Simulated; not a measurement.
**C: energies, forces and stress near the listed structure**

A set of self-consistent runs on C under random distortions, further strains and shifts, distortions that keep the symmetry, to map its energy surface near the listed cell.

Computed with an electronic-structure code (DFT PBEsol, scalar-relativistic, plane waves, PAW, unless a step's input says otherwise).

1 further run of the same task is left out (it didn't finish).

### Step 1. The structure to begin with

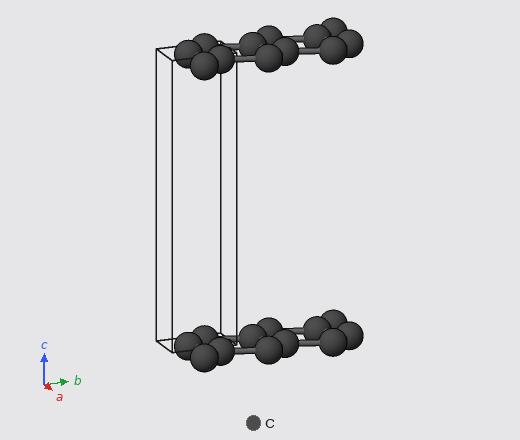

Start, viewed slightly off an axis; carbon dark grey. 2×3×1 cells are drawn. Atoms on the faces are drawn again on the opposite ones.

Structure file:

```
C
1.0
     2.45617    0.00000    0.00000
    -1.22809    2.12711    0.00000
     0.00000    0.00000    8.52380
C
2
Cartesian
  0.0000 1.4181 0.0000
  1.2281 0.7090 0.0000
```

The structure comes from the Materials Project (structure only).

### Step 2. A distortion that keeps the symmetry

The change: strain xx, yy, zz, yz, xz, xy = -0.1, -0.1, -6.1, +0.0, +0.0, +0.0 %.

input.yaml

```yaml
crystal:
  lattice:
    - [2.4538859239, 0.0, 0.0]
    - [-1.226942962, 2.1251275481, 0.0]
    - [0.0, 0.0, 8.0044480213]
  atoms:
    - { symbol: C, position: [0.33333333, 0.66666667, 0.0] }
    - { symbol: C, position: [0.66666667, 0.33333333, 0.0] }
basis:
  ecutwfc: 420
kpoints:
  mp_grid: { grid: [21, 21, 6] }
hamiltonian:
  xc: pbesol
scf:
  occupations: { method: gaussian, width: 0.1 }
output:
  forces: true
  stress: true
  eigenvalues: true
```

The run is started by

```bash
> dft run input.yaml --threads 1 --pin off --max-ram 1331MiB --backend cpu --events-out ev --progress --plain --runs-dir out
```

The log of the run, shortened:

```text
Warning: RAYON_NUM_THREADS=1 ignored (pool sized by the plan → 1); use --threads N
[...]
Pseudopotentials: kind: paw
Pseudopotential: C, paw, valence charge 4, recommended cutoff 420 eV (normal), C.paw
Functional definition: PBEsol
[...]
Crystal: 2 atoms, lattice volume = 41.742 Å³
Basis set: ecut = 420 eV, 777 PW (Γ), exchange–correlation on 36×36×108 points (8 copies of the dense FFT grid, shifted against one another)
Bands: 8, of which v1, the nominal top of the filled ones, is band 4 counted from 1 (3 counted from 0)
Symmetry: 24 space group operations
Space group: P6/mmm (ITA 191), of the structure as read, at distance tolerance 3.5e-5 Å
k-points: 192 of 2646
[...]
SCF iter   1: F=—  HF=-493.371829 eV  |F-HF|=—  |Δ(HF+E_count)|=         —  Δρ=2.78e-3  dr2=1.72e-3  ethr=1.77e-3  ⟨swp⟩=6.1  Hψ=11618  notcnv=0
[...]
SCF iter   7: F=-493.373144 eV  HF=-493.373144 eV  |F-HF|=8.74e-10  |Δ(HF+E_count)|=   3.00e-7  Δρ=6.53e-7  dr2=2.01e-10  ethr=1.29e-10  ⟨swp⟩=4.0  Hψ=8028  notcnv=0
[...]
SCF converged after 7 iterations
an eigenvalue changed by more than its tolerance at an iteration that met the thresholds in force, so the SCF went on 1 time: the last check found none over its tolerance
Free energy (F): -493.373144 eV
[...]
E sigma→0 (E₀):  -493.372888 eV
Entropy (-TS):   -0.000512 eV (-0.256 meV/atom)
Fermi energy:    0.468603 eV
[...]
--- Forces (eV/Å), atoms counted from 1 ---
  atom   1  C      0.00000000     0.00000000    -0.00000000
  atom   2  C      0.00000000    -0.00000000     0.00000000
[...]
--- Stress (GPa, compression-positive) ---
        1.072606      -0.000000       0.000000
        0.000000       1.072606       0.000000
        0.000000       0.000000      -0.000987
  P = ⅓ Tr σ = 0.7147 GPa (7.147 kbar)
--- Band table (eV; the first three rows and the last of 192) ---
  k-point 0: bands = ["-19.1328", "-7.2809", "-2.5329", "-2.5329", "3.5044", "6.2818", "8.0489", "8.8618"]
[...]
```

It took 7.3 s on 1 thread of an x86-64 CPU, shared host; peak memory 0.36 GiB.

### Step 3. Changed: dispersion d4, occupations.method tetrahedron_uncorrected, ecutwfc left out, width left out

Changes to input.yaml since step 2:

```diff
@@ -8,4 +8,2 @@
     - { symbol: C, position: [0.66666667, 0.33333333, 0.0] }
-basis:
-  ecutwfc: 420
 kpoints:
@@ -14,7 +12,8 @@
   xc: pbesol
+  dispersion: d4
 scf:
-  occupations: { method: gaussian, width: 0.1 }
+  occupations: { method: tetrahedron_uncorrected }
 output:
   forces: true
+  eigenvalues: true
   stress: true
-  eigenvalues: true
```

The run is started by

```bash
> dft run input.yaml --threads 1 --pin off --max-ram 1331MiB --backend cpu --events-out ev --progress --plain --runs-dir out
```

The log of the run, shortened:

```text
Warning: RAYON_NUM_THREADS=1 ignored (pool sized by the plan → 1); use --threads N
[...]
Pseudopotentials: kind: paw
Pseudopotential: C, paw, valence charge 4, recommended cutoff 420 eV (normal), C.paw
Functional definition: PBEsol
[...]
Crystal: 2 atoms, lattice volume = 41.742 Å³
Basis set: ecut = 420 eV, 777 PW (Γ), exchange–correlation on 36×36×108 points (8 copies of the dense FFT grid, shifted against one another)
Bands: 8, of which v1, the nominal top of the filled ones, is band 4 counted from 1 (3 counted from 0)
Symmetry: 24 space group operations
Space group: P6/mmm (ITA 191), of the structure as read, at distance tolerance 3.5e-5 Å
k-points: 192 of 2646
[...]
SCF iter   1: F=—  HF=-493.472148 eV  |F-HF|=—  |Δ(HF+E_count)|=         —  Δρ=2.79e-3  dr2=1.72e-3  ethr=1.77e-3  ⟨swp⟩=6.4  Hψ=12048  notcnv=0
[...]
SCF iter   9: F=-493.473385 eV  HF=-493.473385 eV  |F-HF|=5.68e-13  |Δ(HF+E_count)|=  5.68e-14  Δρ=1.61e-9  dr2=2.41e-15  ethr=1.00e-12  ⟨swp⟩=1.0  Hψ=3899  notcnv=0
[...]
SCF converged after 9 iterations
an eigenvalue changed by more than its tolerance at an iteration that met the thresholds in force, so the SCF went on 3 times, its first undamped step at iteration 7: the last check found none over its tolerance
Free energy (F): -493.473385 eV
[...]
E sigma→0 (E₀):  -493.473385 eV
Fermi energy:    0.468630 eV
[...]
--- Forces (eV/Å), atoms counted from 1 ---
  atom   1  C      0.00000000     0.00000000    -0.00000000
  atom   2  C     -0.00000000    -0.00000000     0.00000000
[...]
--- Stress (GPa, compression-positive) ---
        0.682894      -0.000000       0.000000
       -0.000000       0.682894       0.000000
        0.000000       0.000000      -0.068667
  P = ⅓ Tr σ = 0.4324 GPa (4.324 kbar)
--- Band table (eV; the first three rows and the last of 192) ---
  k-point 0: bands = ["-19.1327", "-7.2809", "-2.5329", "-2.5329", "3.5040", "6.2818", "8.0482", "8.8618"]
[...]
```

It took 8.3 s on 1 thread of an x86-64 CPU, shared host; peak memory 0.36 GiB.

```
    run     ending                                          energy change  pressure (GPa)  gap (eV)  force (eV/Å)  cycles   time
 step 2  converged                                                      0             0.7      0.00          0.00       7  7.3 s
variant  converged  -50.2 meV/atom (σ→0) (offset of the dispersion model)             0.4      0.00          0.00       9  8.3 s
```

Changing the dispersion term and smearing moves the energy by -50.2 meV/atom (σ→0 values). Cost: 9 SCF cycles against 7.

### Step 4. A distortion of lower symmetry

Against the listed cell: strain xx, yy, zz, yz, xz, xy = -3.4, -3.3, +2.7, +1.1, +1.8, -0.1 %; atoms moved by 0.15 Å root mean square, at most 0.15 Å.

input.yaml

```yaml
crystal:
  lattice:
    - [2.3732744192, -0.0020386212, 0.0449970374]
    - [-1.1884027074, 2.0583772694, 6.2602e-06]
    - [0.1561560776, 0.0901818395, 8.7516446238]
  atoms:
    - { symbol: C, position: [0.3425103801, 0.6712551951, -0.0174481269] }
    - { symbol: C, position: [0.6574896199, 0.3287448049, 0.0174481269] }
basis:
  ecutwfc: 420
kpoints:
  mp_grid: { grid: [18, 18, 4] }
hamiltonian:
  xc: pbesol
scf:
  occupations: { method: gaussian, width: 0.1 }
output:
  forces: true
  stress: true
  eigenvalues: true
  write_density: true
  write_potential: true
  elf: true
  volumetric_format: npy
```

The run is started by

```bash
> dft run input.yaml --threads 1 --pin off --max-ram 1331MiB --backend cpu --events-out ev --progress --plain --runs-dir out
```

The log of the run, shortened:

```text
Warning: 2 symmetry operations that the atoms keep within the bar at which the run's group was sought (crystal.symmetry.tolerance 1.0e-5, or twice it) were not taken beside the 2 unitary ones that the detection took (of a slab, those that keep its plane). If the more symmetric cell is [...]
Warning: RAYON_NUM_THREADS=1 ignored (pool sized by the plan → 1); use --threads N
[...]
Pseudopotentials: kind: paw
Pseudopotential: C, paw, valence charge 4, recommended cutoff 420 eV (normal), C.paw
Functional definition: PBEsol
[...]
Crystal: 2 atoms, lattice volume = 42.712 Å³
Basis set: ecut = 420 eV, 795 PW (Γ), exchange–correlation on 32×32×120 points (8 copies of the dense FFT grid, shifted against one another)
Bands: 8, of which v1, the nominal top of the filled ones, is band 4 counted from 1 (3 counted from 0)
Symmetry: 2 space group operations
k-points: 652 of 1296
[...]
SCF iter   1: F=—  HF=-492.401989 eV  |F-HF|=—  |Δ(HF+E_count)|=         —  Δρ=3.35e-3  dr2=2.83e-3  ethr=1.77e-3  ⟨swp⟩=5.7  Hψ=40501  notcnv=0
[...]
SCF iter   6: F=-492.404407 eV  HF=-492.404407 eV  |F-HF|=1.17e-9  |Δ(HF+E_count)|=   1.27e-8  Δρ=1.91e-6  dr2=1.82e-9  ethr=3.70e-10  ⟨swp⟩=8.0  Hψ=37916  notcnv=0
[...]
WARN: The output density's exchange-correlation potential varies sharply where the density is thin. Do not read a vacuum level from v_tot or v_xc, or from such a field of the output density. On a cell that repeats whose density bears no net charge and no dipole along the vacuum's axis use [...]
SCF converged after 6 iterations
Free energy (F): -492.404407 eV
[...]
E sigma→0 (E₀):  -492.404339 eV
Entropy (-TS):   -0.000136 eV (-0.068 meV/atom)
Fermi energy:    0.349615 eV
[...]
--- Forces (eV/Å), atoms counted from 1 ---
  atom   1  C     -1.24170053    -0.71678484     5.13390388
  atom   2  C      1.24170053     0.71678484    -5.13390388
[...]
--- Stress (GPa, compression-positive) ---
       17.049642      -0.750559       1.737000
       -0.750559      17.915489       1.002774
        1.737000       1.002775      -5.835324
  P = ⅓ Tr σ = 9.7099 GPa (97.099 kbar)
--- Band table (eV; the first three rows and the last of 652) ---
  k-point 0: bands = ["-19.6394", "-7.7073", "-1.9136", "-1.1525", "2.8011", "5.6151", "6.0837", "9.1137"]
[...]
```

Run time: 33 s. Hardware: 1 thread of an x86-64 CPU, shared host; peak memory 0.51 GiB.

Axes a, b and c in the maps are those of this run's conventional cell (a, b, c = 4.110, 2.377, 8.754 Å).

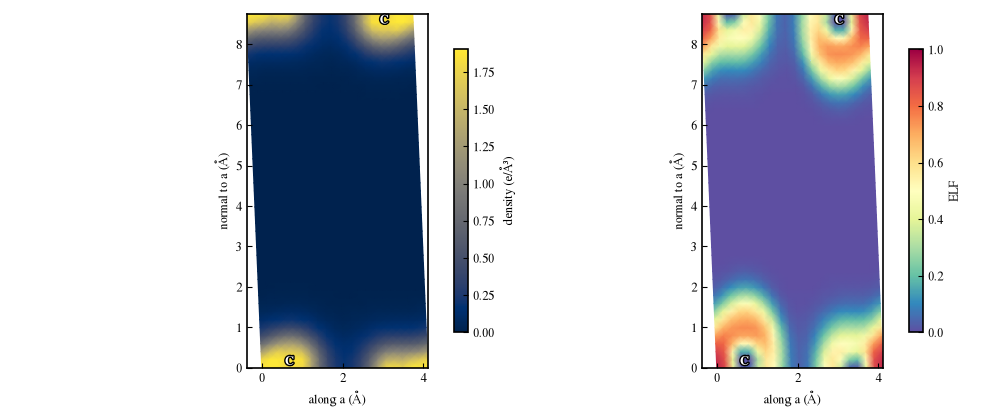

Density (left) and ELF (right) in a lattice plane of the grid's cell (edges 4.11 and 8.75 Å, at 0.500 of the third edge), which holds C. Only atoms in the plane are labelled. Both are smooth fields of the valence electrons: close to the nuclei they are not physical.

The highest ELF values outside the cores: 0.94 on the C–C line, 0.7 Å from C; 0.75 beside C, off the lines to its neighbours, 0.8 Å from C.

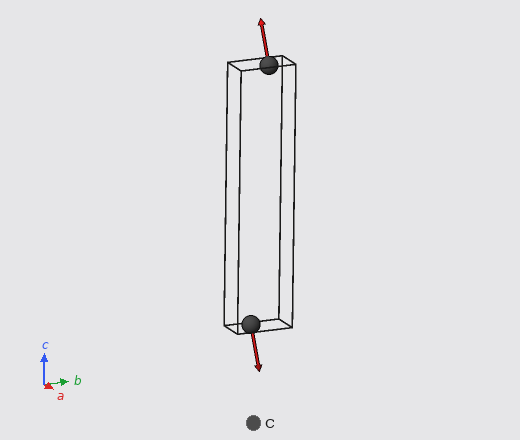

The distorted cell with the forces as red arrows; the longest stands for 5.33 eV/Å.

### Step 5. A distortion that keeps the symmetry

Against the listed cell: strain xx, yy, zz, yz, xz, xy = +5.2, +5.2, +2.2, +0.0, +0.0, +0.0 %.

input.yaml

```yaml
crystal:
  lattice:
    - [2.5840138191, 0.0, 0.0]
    - [-1.2920069096, 2.2378216111, 0.0]
    - [0.0, 0.0, 8.7117532241]
  atoms:
    - { symbol: C, position: [0.33333333, 0.66666667, 0.0] }
    - { symbol: C, position: [0.66666667, 0.33333333, 0.0] }
basis:
  ecutwfc: 420
kpoints:
  mp_grid: { grid: [18, 18, 4] }
hamiltonian:
  xc: pbesol
scf:
  occupations: { method: gaussian, width: 0.1 }
output:
  forces: true
  stress: true
  eigenvalues: true
  write_density: true
  write_potential: true
  elf: true
  volumetric_format: npy
```

The run is started by

```bash
> dft run input.yaml --threads 1 --pin off --max-ram 1331MiB --backend cpu --events-out ev --progress --plain --runs-dir out
```

The log of the run, shortened:

```text
Warning: RAYON_NUM_THREADS=1 ignored (pool sized by the plan → 1); use --threads N
[...]
Pseudopotentials: kind: paw
Pseudopotential: C, paw, valence charge 4, recommended cutoff 420 eV (normal), C.paw
Functional definition: PBEsol
[...]
Crystal: 2 atoms, lattice volume = 50.376 Å³
Basis set: ecut = 420 eV, 1007 PW (Γ), exchange–correlation on 36×36×120 points (8 copies of the dense FFT grid, shifted against one another)
Bands: 8, of which v1, the nominal top of the filled ones, is band 4 counted from 1 (3 counted from 0)
Symmetry: 24 space group operations
Space group: P6/mmm (ITA 191), of the structure as read, at distance tolerance 3.7e-5 Å
k-points: 111 of 1296
[...]
SCF iter   1: F=—  HF=-493.057420 eV  |F-HF|=—  |Δ(HF+E_count)|=         —  Δρ=3.25e-3  dr2=2.54e-3  ethr=1.77e-3  ⟨swp⟩=5.8  Hψ=6645  notcnv=0
[...]
SCF iter   6: F=-493.057560 eV  HF=-493.057560 eV  |F-HF|=6.69e-9  |Δ(HF+E_count)|=   1.33e-6  Δρ=1.42e-6  dr2=4.86e-10  ethr=2.18e-10  ⟨swp⟩=8.8  Hψ=6665  notcnv=0
[...]
WARN: The output density's exchange-correlation potential varies sharply where the density is thin. Do not read a vacuum level from v_tot or v_xc, or from such a field of the output density. On a cell that repeats whose density bears no net charge and no dipole along the vacuum's axis use [...]
SCF converged after 6 iterations
Free energy (F): -493.057560 eV
[...]
E sigma→0 (E₀):  -493.057212 eV
Entropy (-TS):   -0.000697 eV (-0.348 meV/atom)
Fermi energy:    -0.605099 eV
[...]
--- Forces (eV/Å), atoms counted from 1 ---
  atom   1  C     -0.00000000     0.00000000     0.00000000
  atom   2  C      0.00000000    -0.00000000     0.00000000
[...]
--- Stress (GPa, compression-positive) ---
      -19.403243       0.000000       0.000000
        0.000000     -19.403243       0.000000
        0.000000       0.000000      -0.001638
  P = ⅓ Tr σ = -12.9360 GPa (-129.360 kbar)
--- Band table (eV; the first three rows and the last of 111) ---
  k-point 0: bands = ["-18.9954", "-7.3532", "-3.6450", "-3.6450", "2.9459", "5.1906", "6.6994", "6.8088"]
[...]
```

Wall time 6.4 s (1 thread of an x86-64 CPU, shared host); peak memory 0.35 GiB.

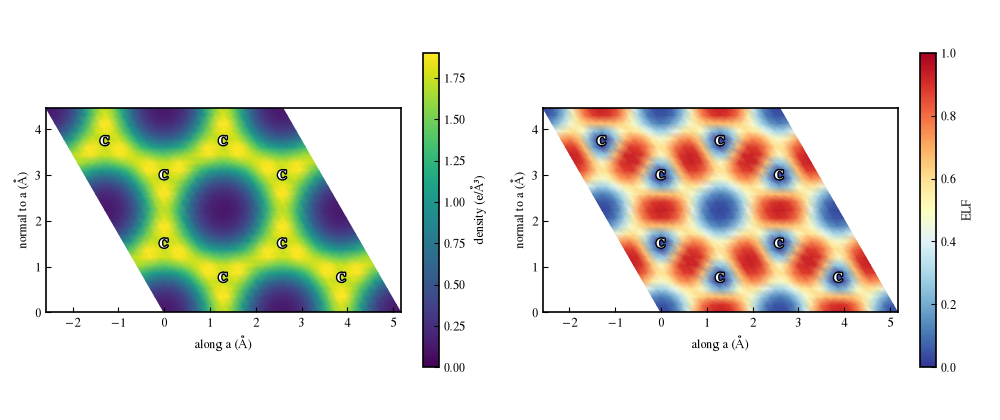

Density (left) and ELF (right) in a lattice plane of the grid's cell (edges 2.58 and 2.58 Å, at 0.000 of the third edge), which holds C. Only atoms in the plane are labelled. Both are smooth fields of the valence electrons: close to the nuclei they are not physical.

The highest ELF values outside the cores: 0.93 on the C–C line, 0.8 Å from C.

(Part 1 of 2 ends here.)
